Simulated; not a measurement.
# Reflection and absorption of SrO

SrO in the cubic space group Fm3̄m, with a = 5.133 Å. The response was computed with PBE, for independent particles, on a mesh of 6 × 6 × 6 k-points, with Gaussian lines of 0.25 eV full width. The curves follow from the dielectric function.

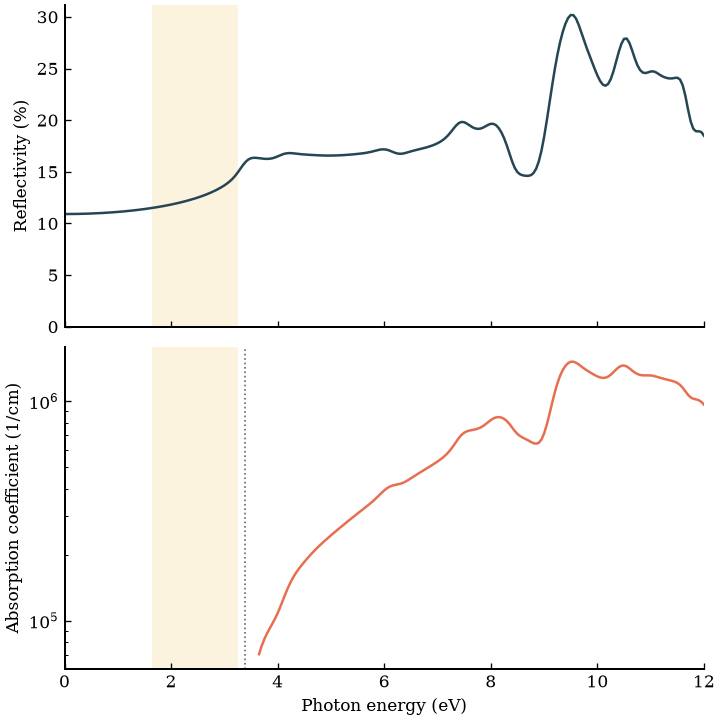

At normal incidence a surface in air reflects 11.8 % of light of 2.0 eV. In the range shown reflectivity peaks at 9.5 eV with 30 %. The dotted line marks the smallest vertical gap on the mesh, 3.38 eV. The absorption curve is drawn from 3.6 eV on, since nearer the gap the width of the lines shapes it. At 4.5 eV the coefficient is 190000 per cm, so the intensity falls to 1/e within 53.9 nm. Visible light is shaded. All of it lies below the calculated gap, so a perfect crystal would be colourless at this level.

Weak waves in the curves can still stem from the k-mesh. Excitons are missing, so measured absorption is stronger near its onset. Local fields are left out too. The gap of PBE is as a rule too small: direct transitions that show just above it here may need more energy in the real crystal.

Cost of the run (SCF and optical response, PBE, SrO, 2 atoms, k-mesh 8×8×8, cutoff 420 eV, dense mesh 6×6×6): 1.7 s of wall time on 4 threads of Arm Neoverse V2, shared host.
